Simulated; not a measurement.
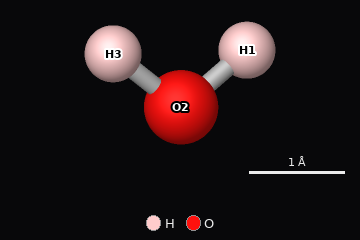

*The input geometry (ball-and-stick view, seen at a tilt; atoms are numbered from 1 in the order of the input).*

Bond lengths as drawn: H–O 0.96 to 0.98 Å.

# H₂O: geometry relaxation

- system: H₂O
- method: RKS PBE0-D4/def2-TZVP

Figures and captions count atoms from 1; the log counts them from 0 in places.

## Output
```
Functional definition: PBE0
  name "PBE0"
  cite "Adamo & Barone, J. Chem. Phys. 110, 6158 (1999) doi:10.1063/1.478522"
  cite "Perdew, Burke & Ernzerhof, Phys. Rev. Lett. 77, 3865 (1996) doi:10.1103/PhysRevLett.77.3865"
  parent pbe
  parameter a = 0.25
  parameter kappa = 0.804
  parameter beta = 0.06672455060314922
  exchange = (1 - a)*pbe_x(kappa = kappa, mu = beta*pi^2/3) + a*exact_x
  correlation = pbe_c(beta = beta)
239 factors; their error is unknown
mean field evaluation 1: about -2074.4238 eV, gradient 5.0e1 eV
mean field evaluation 2: about -2069.5029 eV, gradient 7.3e1 eV
mean field evaluation 4: about -2078.3216 eV, gradient 1.7e-1 eV
mean field evaluation 8: about -2078.3251 eV, gradient 2.5e-1 eV
mean field -2078.32512332 eV, -76.3770395427 hartree, gradient 3.0e-5 eV, S^2 0.000000; 0 other end points of the search recorded, 0 dependent functions left out
the calculation of the forces begins
reference -2078.32513748 eV, -76.3770400631 hartree; 5, 5 occupied and 38, 38 virtual orbitals, 239 factors
relax step   1: F+E_penalty+E_count = -2078.32939874 eV  Δ(F+E_penalty+E_count) = +0.000e0 eV  max|allowed force component| = 8.011e-1 eV/Å  Δτ_max = 0.0000 Å  (23 SCF iters, accepted)
these checks for a lower state are left out or cut short: starts, cluster_reference, orbital_swaps, neighbouring_geometries, increment
239 factors; their error is unknown
mean field evaluation 16: about -2078.3277 eV, gradient 9.3e-1 eV
mean field -2078.33266160 eV, -76.3773165693 hartree, gradient 1.2e-5 eV, S^2 0.000000; 0 other end points of the search recorded, 0 dependent functions left out
the calculation of the forces begins
reference -2078.33267563 eV, -76.3773170849 hartree; 5, 5 occupied and 38, 38 virtual orbitals, 239 factors
relax step   2: F+E_penalty+E_count = -2078.33692031 eV  Δ(F+E_penalty+E_count) = -7.522e-3 eV  max|allowed force component| = 1.749e-1 eV/Å  Δτ_max = 0.0106 Å  (27 SCF iters, accepted)
these checks for a lower state are left out or cut short: starts, cluster_reference, orbital_swaps, neighbouring_geometries, increment
239 factors; their error is unknown
mean field -2078.33307276 eV, -76.3773316791 hartree, gradient 1.2e-5 eV, S^2 0.000000; 0 other end points of the search recorded, 0 dependent functions left out
the calculation of the forces begins
reference -2078.33308677 eV, -76.3773321941 hartree; 5, 5 occupied and 38, 38 virtual orbitals, 239 factors
relax step   3: F+E_penalty+E_count = -2078.33732930 eV  Δ(F+E_penalty+E_count) = -4.090e-4 eV  max|allowed force component| = 8.789e-3 eV/Å  Δτ_max = 0.0039 Å  (28 SCF iters, accepted)
these checks for a lower state are left out or cut short: starts, cluster_reference, orbital_swaps, neighbouring_geometries, increment
239 factors; their error is unknown
mean field evaluation 32: about -2078.3295 eV, gradient 2.5e-1 eV
mean field -2078.33307679 eV, -76.3773318272 hartree, gradient 1.2e-5 eV, S^2 0.000000; 0 other end points of the search recorded, 0 dependent functions left out
the calculation of the forces begins
reference -2078.33309079 eV, -76.3773323419 hartree; 5, 5 occupied and 38, 38 virtual orbitals, 239 factors
relax step   4: F+E_penalty+E_count = -2078.33733251 eV  Δ(F+E_penalty+E_count) = -3.216e-6 eV  max|allowed force component| = 1.162e-3 eV/Å  Δτ_max = 0.0004 Å  (26 SCF iters, accepted)
```

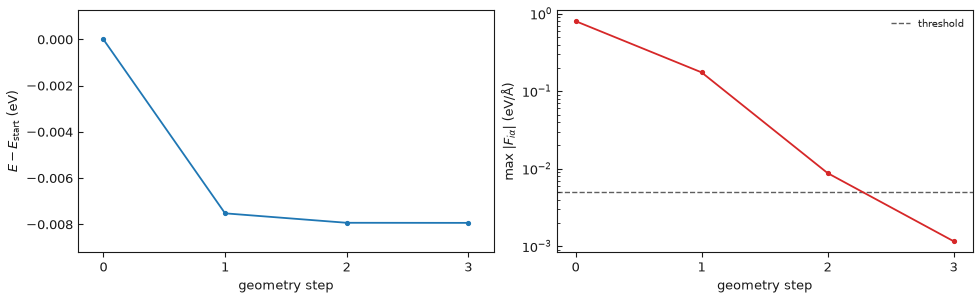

*Progress of the relaxation, step by step (the first geometry is step 0 here and step 1 in the log).*

After 3 geometry steps the energy has fallen by 0.008 eV. Largest force component: 0.8 eV/Å at the start, 0.0012 eV/Å at the end. The largest move after the best rigid fit is that of H3, 0.014 Å. By element the largest moves are H 0.014 Å, O 0.006 Å. Among the contacts that change: O2–H3 0.976 → 0.960 Å. (Atoms are counted from 1 in the order of the input.)

```
239 factors; their error is unknown
mean field -2078.33307679 eV, -76.3773318272 hartree, gradient 1.2e-5 eV, S^2 0.000000; 1 other end points of the search recorded, 0 dependent functions left out
the calculation of the forces begins
reference -2078.33309079 eV, -76.3773323419 hartree; 5, 5 occupied and 38, 38 virtual orbitals, 239 factors
Total energy: -2078.33734652 eV, -76.3774887369 hartree
Atom 0 at     2.398495     0.893874     1.651294 Å, force     0.000492    -0.000028    -0.000718 eV/Å
Atom 1 at     1.498905     1.224015     1.601192 Å, force    -0.001162     0.000179     0.001139 eV/Å
Atom 2 at     1.370354     1.458767     0.679705 Å, force     0.000669    -0.000152    -0.000421 eV/Å
Dipole moment:     0.284318    -0.035174    -0.321319 e Å
```

## Trajectory as extended XYZ (Å, eV, eV/Å), 4 frames, from step=1 to step=4
```
3
Properties=species:S:1:pos:R:3:forces:R:3 step=1 energy=-2078.32940
H     2.4023    0.8911    1.6584    0.0002   0.0193  -0.0943
O     1.5032    1.2218    1.6044   -0.2118   0.2203  -0.7068
H     1.3622    1.4638    0.6694    0.2116  -0.2396   0.8011
3
Properties=species:S:1:pos:R:3:forces:R:3 step=2 energy=-2078.33692
H     2.3995    0.8931    1.6534    0.0071   0.0037  -0.0305
O     1.5003    1.2235    1.6014   -0.0623   0.0518  -0.1444
H     1.3680    1.4601    0.6774    0.0551  -0.0555   0.1749
3
Properties=species:S:1:pos:R:3:forces:R:3 step=3 energy=-2078.33733
H     2.3984    0.8940    1.6509   -0.0044   0.0006   0.0047
O     1.4986    1.2241    1.6015    0.0088  -0.0014  -0.0084
H     1.3707    1.4586    0.6798   -0.0043   0.0008   0.0036
3
Properties=species:S:1:pos:R:3:forces:R:3 step=4 energy=-2078.33733
H     2.3985    0.8939    1.6513    0.0005   0.0000  -0.0007
O     1.4989    1.2240    1.6012   -0.0012   0.0002   0.0011
H     1.3704    1.4588    0.6797    0.0007  -0.0002  -0.0004
```

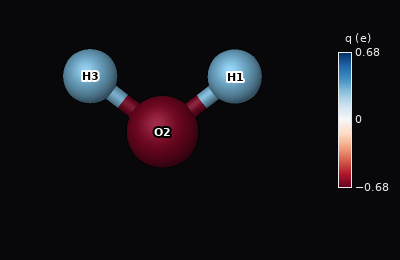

*Mulliken charges, as the colour of each atom (ball-and-stick view, seen on its broad side; atoms are numbered from 1 in the order of the input; Mulliken charges depend strongly on the basis).*

By element: H +0.32 and O −0.65 e.

This output came from the following input.

## Input
```yaml
crystal:
  periodic: [false, false, false]
  atoms:
    - {symbol: H, position_ang: [2.402333, 0.891051, 1.658402]}
    - {symbol: O, position_ang: [1.503235, 1.221812, 1.604425]}
    - {symbol: H, position_ang: [1.362186, 1.463793, 0.669363]}
basis:
  gaussian: {orbitals: def2-TZVP}
hamiltonian: {xc: pbe0, dispersion: d4}
relax: {f_tol: 0.005, max_steps: 200}
```

Command:
```bash
dft run in.yaml --threads 8 --pin off --events-out ev --progress --plain --max-ram 19148MiB
```

## Results in brief

| quantity | value |
| --- | --- |
| outcome | converged |
| total energy | −2078.3373 eV |
| mean-field energy | −2078.3331 eV |
| dispersion energy | −0.0043 eV |
| SCF solution under orbital rotations | stable |
| largest force (length of the vector) at the end | 0.002 eV/Å |
| dipole moment | 2.07 D |
| hardware | 8 threads of Arm Neoverse V1, 23 GiB of memory available, shared host |
| peak memory | 0.6 GiB |

Time and hardware: the PBE0-D4/def2-TZVP relaxation behind this (3 atoms in its input) took 0.5 s of wall time on 8 threads of Arm Neoverse V1. The machine was shared, so the time is rough. The program was a development build.
